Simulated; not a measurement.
**Ge: density, localisation and related maps**

```
Ge
1.0
     2.69950   -2.69950    0.00000
     2.69950    2.69950    0.00000
     0.00000    0.00000    6.09546
Ge
4
Direct
  0.50000 0.50000 0.00000
  0.00000 0.00000 0.50000
  0.50000 0.00000 0.25000
  0.00000 0.50000 0.75000
```

Space group I4₁/amd.

Level of theory: DFT LDA, scalar-relativistic, plane waves, PAW.

In a PAW calculation such maps are meaningful between the atoms, not at the nuclei.

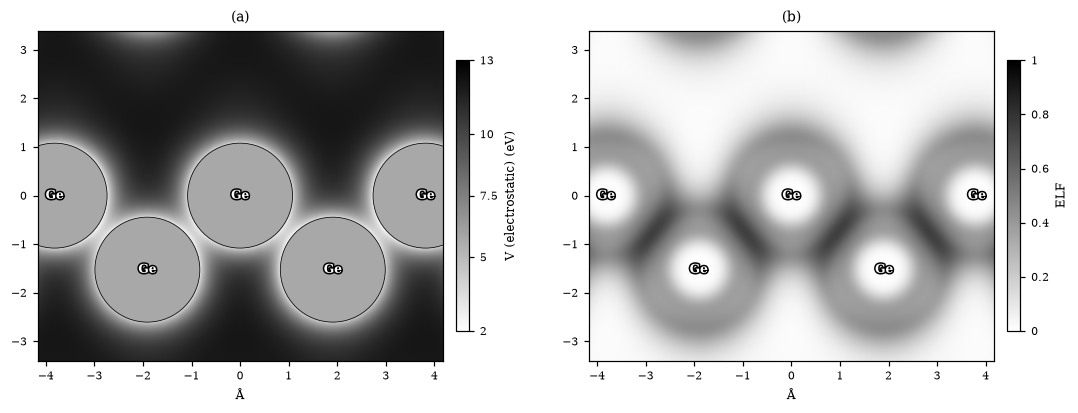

Figure 1. (a) electrostatic potential energy of an electron; (b) electron localisation function on the (010) plane of the conventional cell. Grey discs cover the atomic cores in the potential map.

Q: What does the map show?

A:
- The plane passes through Ge nuclei.
- Ge–Ge (2.44 Å): the ELF peaks at about 0.75 between the atoms.
- Outside the cores the potential energy rises away from the atoms and is highest about 2.4 Å from the nearest atoms; its zero is arbitrary.

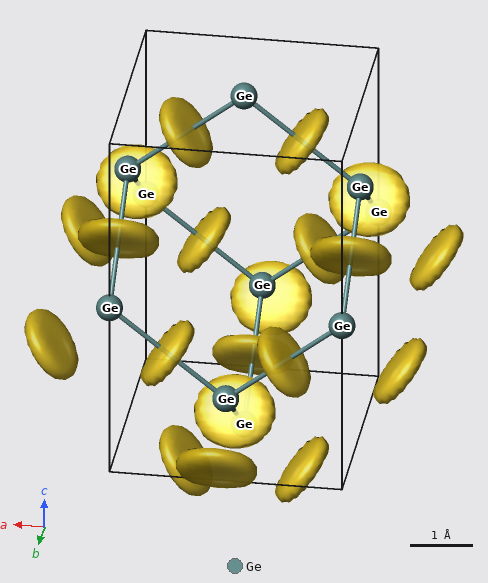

Figure 2. Isosurface of the ELF at 0.65 (yellow), seen at an oblique angle. Core shells and regions of very low density are left out. Sticks mark near contacts.

Q: Identify the bonds, lone pairs and shells in this picture.

A: The surface consists of eight regions between bonded Ge–Ge atoms, counted in one cell of 4 atoms. Any copies at cell faces, edges or corners count once.

Q: Metal or insulator at this level of theory?

A: It is gapless in this calculation (a metal or semimetal).

Cost: the LDA single point behind this (2 atoms in its input) took 13 s on one thread of AMD EPYC 7R43 (Zen 3), with a peak memory of 0.52 GiB. Command: `dft run input.yaml --threads 1 --pin off --max-ram 2048MiB --backend cpu --events-out ev --progress --plain --runs-dir out`. The host was shared with other jobs. The program was a development build.
